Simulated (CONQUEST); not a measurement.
Band-structure run of GeSi

The run: band-structure run of GeSi (8 atoms in the cell). Method and program: Kohn-Sham DFT of a periodic cell, PBEsol, PseudoDojo NC PBEsol, no spin polarisation (CONQUEST 1.3).

The structure derives from a Materials Project entry. It belongs to a series of runs on one base structure; here: atoms moved at random by about 0.02 A.

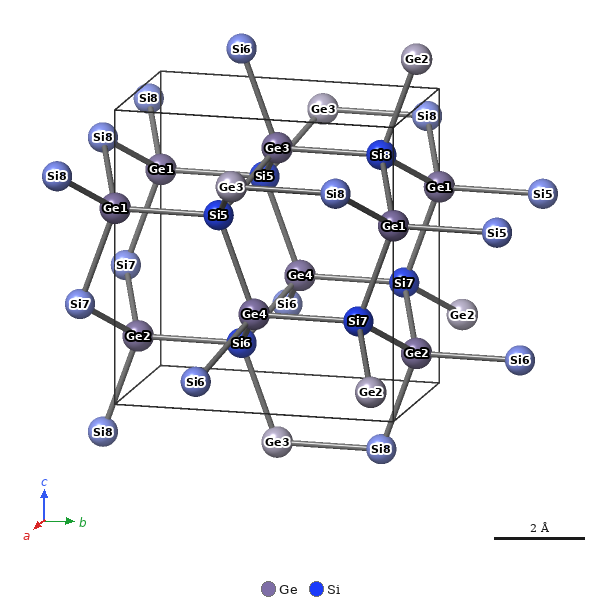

*The structure (ball-and-stick view of the cell of the calculation, seen slightly off an axis; neighbours outside the cell are drawn fainter; atoms are numbered from 1 in the order of the input).*

Input file:
```
IO.Title SiGe
IO.Coordinates coords.dat
IO.FractionalAtomicCoords F
IO.Iprint 2
IO.Iprint_init 1
General.NumberOfSpecies 2
General.PseudopotentialType hamann
General.DistanceUnits A
AtomMove.TypeOfRun static
AtomMove.FullStress T
Grid.GridCutoff 120
DM.SolutionMethod diagon
Diag.MPMesh F
Diag.kT 0.00011025
minE.SCTolerance 1e-6
SC.MaxIters 100
minE.SelfConsistent F
General.LoadRho T
Diag.KspaceLines T
Diag.NumKptLines 12
Diag.NumKpts 6
IO.writeDOS T
%block ChemicalSpeciesLabel
1 72.610 Ge
2 28.090 Si
%endblock
%block Diag.KpointLines
0.000000 0.000000 0.000000
0.500000 0.000000 0.000000
0.500000 0.000000 0.000000
0.500000 0.500000 0.000000
0.500000 0.500000 0.000000
0.000000 0.500000 0.000000
0.000000 0.500000 0.000000
0.000000 0.000000 0.000000
0.000000 0.000000 0.000000
0.000000 0.000000 0.500000
0.000000 0.000000 0.500000
0.500000 0.000000 0.500000
0.500000 0.000000 0.500000
0.500000 0.500000 0.500000
0.500000 0.500000 0.500000
0.000000 0.500000 0.500000
0.000000 0.500000 0.500000
0.000000 0.000000 0.500000
0.000000 0.500000 0.000000
0.000000 0.500000 0.500000
0.500000 0.000000 0.500000
0.500000 0.000000 0.000000
0.500000 0.500000 0.000000
0.500000 0.500000 0.500000
%endblock
```

Machine: 1 thread of AMD EPYC (Zen 5), 16 GiB of memory available, shared host.

Launched with:
```bash
Conquest (self-consistent run, then this one in the same folder)
```

What the program printed:
```
Simulation cell dimensions:     3.9045 A  x     6.4508 A  x     6.7627 A

      Atomic coordinates (A )
         Atom         X         Y         Z  Species
            1    0.0144    0.0221    8.5203        1
            2    3.7036    0.0221    2.1305        1
            3    3.6469    6.0935   10.6672        1
            4    7.3361    6.0935    4.2774        1
            5    0.0206    4.5523    8.5011        2
            6    3.7098    4.5523    2.1112        2
            7    0.0197   10.6705    4.2691        2
            8    3.7088   10.6705   10.6589        2
    Using
        This calculation includes non-local pseudopotentials,
         with a maximum core radius of      7.09479220

    Job title: SiGe
    Job to be run: static calculation

    Ground state search:
      Support functions represented with PAO basis
      1:1 PAO to SF mapping
      Non-spin-polarised electrons
      Solving for the K matrix using diagonalisation
      Using Fermi-Dirac smearing

    Integration grid size:     40 x   64 x   64

    Integration grid spacing:  0.098 A  x 0.101 A  x 0.106 A

    Number of species:  2
    --------------------------------------------------------
    |   #  mass (au)  Charge (e)  SF Rad (A )  NSF  Label  |
    --------------------------------------------------------
    |   1     72.610      14.000        3.910   14  Ge     |
    |   2     28.090       4.000        3.910    9  Si     |
    --------------------------------------------------------

    LibXC version:  6. 2. 2
    Using the GGA functional Perdew, Burke & Ernzerhof SOL
    Using the GGA functional Perdew, Burke & Ernzerhof SOL

           radial cut-off to be used is taken to be max PAO cut-off radius for this species:    7.094792

           greatest ang. mom. for making density from PAOs:  2

           radial cut-off to be used is taken to be max PAO cut-off radius for this species:    7.035999

           greatest ang. mom. for making density from PAOs:  2
    Minimum blocs/proc is     2560. Maximum blocs/proc is     2560
    set_atom_dens: In set_atomic_density, electrons :      72.000000000000
 matrix_size & matrix_size_padH =           92          92

    Screened ion int: energy:    -291.238001555934 Ha

          Harris-Foulkes Energy            :      -373.501253268170444 Ha
          (TS=0 as O(N) or entropic contribution is negligible)
          DFT Total Energy                 :      -373.438735713901906 Ha
          Total number of electrons        :        72.000084082492393
      | Number of electrons      =        72.000084
      |* band energy as 2Tr[K.H] =       -56.074397953496899 Ha
      |  screened ion-ion energy =      -291.238001555933920 Ha
      |  Ha correction           =         1.973331889517864 Ha
      |  XC correction           =       -28.162185648257484 Ha
      |* Harris-Foulkes energy   =      -373.501253268170444 Ha
      |* DFT total energy        =      -373.438735713901906 Ha
      |  estimated accuracy      =        -0.062517554268538 Ha
    get_E_and_F: Change in energy during last step of electronic optimisation:  0.00000E+00

    BIBLIOGRAPHY: Please consider citing the following references in the conquest.bib file

    CONQUEST:         Bowler2002pt, Miyazaki2004, Nakata2020
    Basis:            Bowler2019
    DM:               Bowler:2006xr
    Pseudopotentials: Hamann2013, Bowler2019
    XC references from LibXC:
```

File coords.dat:
```
    3.9044512990     0.0000000000     0.0000000000
    0.0000000000     6.4507830000     0.0000000000
    0.0000000000     0.0000000000     6.7627080250
8
  0.0076097756   0.0117210727   4.5087515419 1 T T T
  1.9598354251   0.0117210727   1.1273975294 1 T T T
  1.9298804747   3.2245657998   5.6448391512 1 T T T
  3.8821061242   3.2245657998   2.2634851387 1 T T T
  0.0108895147   2.4089868543   4.4985669036 2 T T T
  1.9631151642   2.4089868543   1.1172128911 2 T T T
  0.0104073149   5.6465703342   2.2591130479 2 T T T
  1.9626329644   5.6465703342   5.6404670604 2 T T T
```

Results in brief:

- outcome: converged
- space group (tolerance 0.01 Å): P1 (1)
- electrons treated: 72
- Fermi energy of the self-consistent step: −4.608 eV
- gap on the band path: 0.41 eV
- wall time: 4.8 s
- peak memory: 0.51 GiB

Settings chosen away from the usual ones: atoms moved at random by about 0.02 A. Points of doubt noted for this run: output prints bohr positions as angstrom; small atomic basis.
